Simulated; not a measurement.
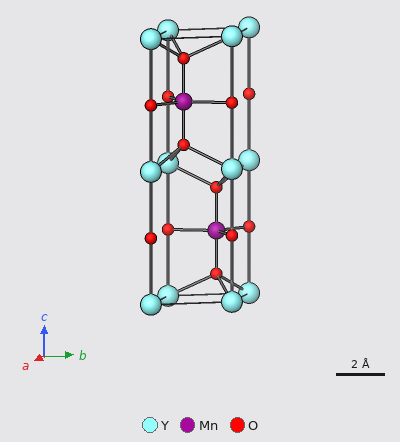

**Figure 1.** The starting structure (ball-and-stick view of the cell of the calculation, seen slightly off an axis).

Geometry relaxation, with input and output: YMnO₃ (part 1 of 3)

System: YMnO₃ (P6₃/mmc, 10 atoms in the cell).
Method: DFT r2SCAN, scalar-relativistic, plane waves, PAW, spin-polarised.

The structure derives from an entry of the Crystallography Open Database. Figures and captions count atoms from 1; the log counts them from 0 in places.

Input file:
```yaml
crystal:
  lattice:
    - [3.63011, 0.0, 0.0]
    - [-1.815055, 3.1437674785, 0.0]
    - [0.0, 0.0, 11.3535]
  atoms:
    - { symbol: "Y", position: [0.0, 0.0, 0.0] }
    - { symbol: "Y", position: [0.0, 0.0, 0.5] }
    - { symbol: Mn, position: [0.3333333333, 0.6666666667, 0.25], spin: 3.55 }
    - { symbol: Mn, position: [0.6666666667, 0.3333333333, 0.75], spin: 3.55 }
    - { symbol: O, position: [0.0, 0.0, 0.25] }
    - { symbol: O, position: [0.0, 0.0, 0.75] }
    - { symbol: O, position: [0.3333333333, 0.6666666667, 0.08707] }
    - { symbol: O, position: [0.6666666667, 0.3333333333, 0.58707] }
    - { symbol: O, position: [0.3333333333, 0.6666666667, 0.41293] }
    - { symbol: O, position: [0.6666666667, 0.3333333333, 0.91293] }
basis:
  ecutwfc: 500
kpoints:
  mp_grid: { grid: [6, 6, 2] }
hamiltonian:
  xc: r2scan
scf:
  occupations: { method: gaussian, width: 0.1 }
output:
  forces: true
  stress: true
  eigenvalues: true
  populations: true
magnetization:
  spin_polarized: true
relax:
  adjacent_minimum: "off"
  f_tol: 0.05
  max_steps: 80
  cell: { stress_tol: 0.5 }
```

Hardware: 2 threads of Arm Neoverse V2, 24 GiB of memory available, shared host.

Run as:
```bash
dft run input.yaml --threads 2 --pin off --max-ram 5120MiB --backend cpu --events-out ev --progress --plain --runs-dir out
```

Log:
```
Engine: dft, aarch64-unknown-linux-gnu
Pseudopotentials: kind: paw
Pseudopotential: Y, paw, valence charge 11, recommended cutoff 500 eV (meta_gga), Y.paw
Pseudopotential: Mn, paw, valence charge 15, recommended cutoff 500 eV (meta_gga), Mn.paw
Pseudopotential: O, paw, valence charge 6, recommended cutoff 500 eV (meta_gga), O.paw
Functional definition: r2SCAN
  parameter k0 = 0.174
  parameter k1 = 0.065
  parameter a1 = 4.9479
  exchange = r2scan_x(k0 = k0, k1 = k1, a1 = a1)
  correlation = r2scan_c
Crystal: 10 atoms, lattice volume = 129.569 Å³
Basis set: ecut = 500 eV, 3317 PW (Γ), exchange–correlation on 108×108×360 points (64 copies of the dense FFT grid, shifted against one another)
Bands: 58, of which v1, the nominal top of the filled ones, is band 44 counted from 1 (43 counted from 0)
Symmetry: 24 space group operations
Space group: P63/mmc (ITA 194), of the structure as read, at distance tolerance 5.1e-5 Å
Magnetic group: BNS 194.263 (UNI 1493), of the structure as read, at distance tolerance 5.1e-5 Å
k-points: 14 of 72
Non-local potential: Y, projectors of the file, l = 0: 3, l = 1: 2, l = 2: 2, l = 3: 1
Non-local potential: Mn, projectors of the file, l = 0: 3, l = 1: 2, l = 2: 3, l = 3: 1
Non-local potential: O, projectors of the file, l = 0: 2, l = 1: 2, l = 2: 1
PAW form: soft (Blöchl's): semilocal exchange-correlation on the pseudo side does not see the compensation charge
PAW frozen core: Y, regenerated for the run's functional (the file was generated under x = pbe(κ = 0.804, μ = 0.2195149727645171), c = pbe(β = 0.06672455060314922))
PAW frozen core: Mn, regenerated for the run's functional (the file was generated under x = pbe(κ = 0.804, μ = 0.2195149727645171), c = pbe(β = 0.06672455060314922))
PAW frozen core: O, regenerated for the run's functional (the file was generated under x = pbe(κ = 0.804, μ = 0.2195149727645171), c = pbe(β = 0.06672455060314922))
PAW one-centre angular grid: Y, 590 points (default); XC on 160 Gauss nodes
PAW one-centre angular grid: Mn, 590 points (default); XC on 160 Gauss nodes
PAW one-centre angular grid: O, 302 points (default); XC on 160 Gauss nodes
Initial density: superposition of atomic densities (chi_scale 0.1, normalization cell, long waves kept (reshape's long-wave potential 0.00 eV rms))
Starting moments: Σ|m| = 7.1 μB on 2 of 10 sites
Initial wavefunctions: pseudopotential atomic-orbital guess
Functional: x = r2scan, c = r2scan; τ floored in thin density (d = 2e-4 eV/Å³)
SCF iter   1: F=—  HF=-18952.703726 eV  |F-HF|=—  |Δ(HF+E_count)|=         —  Δρ=7.77e-2 (↑7.77e-2 ↓3.03e-2)  dr2=8.16e0  dr2_τ=1.34e-1  dr2_m=1.97e0  M=8.000 μB ∫|m|=8.206 μB  β_m=1.00  ethr=3.10e-3  ⟨swp⟩=5.4  Hψ=5392  notcnv=0  defer=17
Mixer restart at iter 1: flushing history
preconditioner: auto → Kerker (q_TF=auto, 2.558 Å⁻¹)  [metal: Δε(μ)=0.031 eV  Ē_g=13.774 eV  σ=0.100 eV  W_gap=0.17  n_scr=38 (ndim 8)  ℏωp=26.9 eV  f_vac=0.000  D(μ)=0.83/eV (n_scr^D=2)]
spin=Collinear: Kerker preconditioning applied to the charge; magnetization (m = ρ↑ − ρ↓) channel mixes plain (no charge-response kernel on spin).
SCF iter   2: F=—  HF=-18952.236309 eV  |F-HF|=—  |Δ(HF+E_count)|=   4.67e-1  Δρ=2.55e-2 (↑2.44e-2 ↓2.55e-2)  dr2=2.98e0  dr2_τ=4.52e-2  dr2_m=2.42e-2  M=8.000 μB ∫|m|=8.212 μB  β_m=1.00  ethr=3.10e-3  ⟨swp⟩=2.6  Hψ=3396  notcnv=0  defer=154  κ⁻¹=1.0e0(r=1)
SCF iter   3: F=—  HF=-18952.920287 eV  |F-HF|=—  |Δ(HF+E_count)|=   6.84e-1  Δρ=1.56e-2 (↑1.52e-2 ↓1.56e-2)  dr2=1.32e0  dr2_τ=1.36e-2  dr2_m=9.94e-4  M=8.000 μB ∫|m|=8.218 μB  β_m=1.00  ethr=3.10e-3  ⟨swp⟩=2.0  Hψ=1943  notcnv=0  defer=158  κ⁻¹=8.3e-2(r=2)
SCF iter   4: F=—  HF=-18953.310411 eV  |F-HF|=—  |Δ(HF+E_count)|=   3.90e-1  Δρ=8.54e-3 (↑7.99e-3 ↓8.54e-3)  dr2=4.28e-1  dr2_τ=3.88e-3  dr2_m=2.08e-3  M=8.000 μB ∫|m|=8.245 μB  β_m=1.00  ethr=1.49e-3  ⟨swp⟩=2.1  Hψ=3238  notcnv=0  defer=156  κ⁻¹=9.2e-3(r=3)
SCF iter   5: F=—  HF=-18953.294514 eV  |F-HF|=—  |Δ(HF+E_count)|=   1.59e-2  Δρ=4.35e-3 (↑4.20e-3 ↓4.35e-3)  dr2=9.50e-2  dr2_τ=1.30e-3  dr2_m=4.54e-4  M=8.000 μB ∫|m|=8.277 μB  β_m=1.00  ethr=4.86e-4  ⟨swp⟩=2.1  Hψ=3199  notcnv=0  defer=159  κ⁻¹=7.5e-4(r=4)
SCF iter   6: F=—  HF=-18953.343815 eV  |F-HF|=—  |Δ(HF+E_count)|=         —  Δρ=2.09e-3 (↑2.09e-3 ↓1.96e-3)  dr2=3.36e-2  dr2_τ=3.18e-4  dr2_m=1.76e-4  M=8.000 μB ∫|m|=8.268 μB  β_m=1.00  ethr=1.08e-4  ⟨swp⟩=2.0  Hψ=2501  notcnv=0  defer=159  κ⁻¹=7.5e-4(r=4)
SCF iter   7: F=—  HF=-18953.345058 eV  |F-HF|=—  |Δ(HF+E_count)|=   1.24e-3  Δρ=1.55e-3 (↑1.55e-3 ↓1.53e-3)  dr2=1.95e-2  dr2_τ=1.62e-4  dr2_m=3.24e-5  M=8.000 μB ∫|m|=8.267 μB  β_m=1.00  ethr=3.81e-5  ⟨swp⟩=1.0  Hψ=1633  notcnv=0  defer=159  κ⁻¹=3.2e-4(r=5)
SCF iter   8: F=—  HF=-18953.342333 eV  |F-HF|=—  |Δ(HF+E_count)|=   2.73e-3  Δρ=1.05e-3 (↑1.05e-3 ↓1.03e-3)  dr2=5.50e-3  dr2_τ=8.07e-5  dr2_m=1.44e-5  M=8.000 μB ∫|m|=8.266 μB  β_m=1.00  ethr=2.21e-5  ⟨swp⟩=2.3  Hψ=2908  notcnv=0  defer=159  κ⁻¹=3.2e-5(r=6)
SCF iter   9: F=—  HF=-18953.345140 eV  |F-HF|=—  |Δ(HF+E_count)|=   2.81e-3  Δρ=5.53e-4 (↑4.70e-4 ↓5.53e-4)  dr2=1.67e-3  dr2_τ=1.50e-5  dr2_m=1.09e-5  M=8.000 μB ∫|m|=8.268 μB  β_m=1.00  ethr=6.25e-6  ⟨swp⟩=2.4  Hψ=2670  notcnv=0  defer=159  κ⁻¹=4.5e-6(r=7)
SCF iter  10: F=—  HF=-18953.344897 eV  |F-HF|=—  |Δ(HF+E_count)|=   2.43e-4  Δρ=2.59e-4 (↑2.48e-4 ↓2.59e-4)  dr2=2.55e-4  dr2_τ=5.18e-6  dr2_m=9.15e-6  M=8.000 μB ∫|m|=8.266 μB  β_m=1.00  ethr=1.89e-6  ⟨swp⟩=2.0  Hψ=2518  notcnv=0  defer=159  κ⁻¹=1.8e-6(r=8)
SCF iter  11: F=—  HF=-18953.344916 eV  |F-HF|=—  |Δ(HF+E_count)|=   1.92e-5  Δρ=2.12e-4 (↑2.07e-4 ↓2.12e-4)  dr2=1.45e-4  dr2_τ=2.96e-6  dr2_m=1.86e-7  M=8.000 μB ∫|m|=8.266 μB  β_m=1.00  ethr=2.89e-7  ⟨swp⟩=1.0  Hψ=1653  notcnv=0  defer=159  κ⁻¹=1.1e-5(r=8)
SCF iter  12: F=—  HF=-18953.345084 eV  |F-HF|=—  |Δ(HF+E_count)|=   1.68e-4  Δρ=1.09e-4 (↑1.09e-4 ↓1.02e-4)  dr2=4.74e-5  dr2_τ=5.51e-7  dr2_m=6.45e-7  M=8.000 μB ∫|m|=8.267 μB  β_m=1.00  ethr=1.65e-7  ⟨swp⟩=2.1  Hψ=2766  notcnv=0  defer=159  κ⁻¹=8.9e-6(r=8)
SCF iter  13: F=—  HF=-18953.345108 eV  |F-HF|=—  |Δ(HF+E_count)|=   2.36e-5  Δρ=6.75e-5 (↑6.75e-5 ↓6.55e-5)  dr2=1.96e-5  dr2_τ=2.35e-7  dr2_m=6.52e-8  M=8.000 μB ∫|m|=8.267 μB  β_m=1.00  ethr=5.39e-8  ⟨swp⟩=2.4  Hψ=2783  notcnv=0  defer=159  κ⁻¹=9.7e-6(r=8)
SCF iter  14: F=—  HF=-18953.345110 eV  |F-HF|=—  |Δ(HF+E_count)|=   1.98e-6  Δρ=3.77e-5 (↑3.23e-5 ↓3.77e-5)  dr2=4.92e-6  dr2_τ=8.70e-8  dr2_m=3.61e-8  M=8.000 μB ∫|m|=8.266 μB  β_m=1.00  ethr=2.23e-8  ⟨swp⟩=2.1  Hψ=2305  notcnv=0  defer=159  κ⁻¹=4.9e-5(r=8)
SCF iter  15: F=—  HF=-18953.345113 eV  |F-HF|=—  |Δ(HF+E_count)|=   2.97e-6  Δρ=1.57e-5 (↑1.57e-5 ↓1.37e-5)  dr2=4.97e-7  dr2_τ=1.46e-8  dr2_m=8.60e-9  M=8.000 μB ∫|m|=8.267 μB  β_m=1.00  ethr=5.59e-9  ⟨swp⟩=2.0  Hψ=2857  notcnv=0  defer=159  κ⁻¹=8.3e-6(r=8)
SCF iter  16: F=—  HF=-18953.345113 eV  |F-HF|=—  |Δ(HF+E_count)|=   4.42e-7  Δρ=9.94e-6 (↑9.42e-6 ↓9.94e-6)  dr2=2.23e-7  dr2_τ=6.14e-9  dr2_m=7.97e-10  M=8.000 μB ∫|m|=8.267 μB  β_m=1.00  ethr=5.65e-10  ⟨swp⟩=2.2  Hψ=2641  notcnv=0  defer=159  κ⁻¹=9.1e-6(r=8)
SCF iter  17: F=-18953.345113 eV  HF=-18953.345113 eV  |F-HF|=1.35e-8  |Δ(HF+E_count)|=   2.49e-7  Δρ=3.54e-6 (↑3.54e-6 ↓3.23e-6)  dr2=4.11e-8  dr2_τ=9.09e-10  dr2_m=1.15e-9  M=8.000 μB ∫|m|=8.267 μB  ethr=1.14e-10  ⟨swp⟩=10.0  Hψ=7591  notcnv=0
SCF 1 converged in 17 iterations: F = -18953.345113 eV  dr2 = 4.11e-8
  greatest PAW one-centre occupation: 1.003 electrons in one spin orbital (limit 2), on the Mn atom at site 3 (counted from 0), in its partial waves of l = 1
relax step   1: F+E_penalty+E_count = -18953.34511323 eV  Δ(F+E_penalty+E_count) = +0.000e0 eV  max|allowed force component| = 7.089e-1 eV/Å  Δτ_max = 0.0000 Å  P = -5.297 GPa  Ω = 129.569 Å³  (17 SCF iters, dr2 threshold 1.00e-7 eV, accepted)
Crystal: 10 atoms, lattice volume = 122.935 Å³
Basis set: ecut = 500 eV, 3137 PW (Γ), exchange–correlation on 108×108×360 points (64 copies of the dense FFT grid, shifted against one another)
Initial density: handed on by an earlier stage of this run
Starting moments: Σ|m| = 7.1 μB on 2 of 10 sites; this step starts from the density that it was given
Initial wavefunctions: those handed on with the density
iter 1 solved again at ethr=1.13e-4 eV; its pass at ethr=3.10e-3 eV (dr2=9.99e-2 eV) is discarded
```
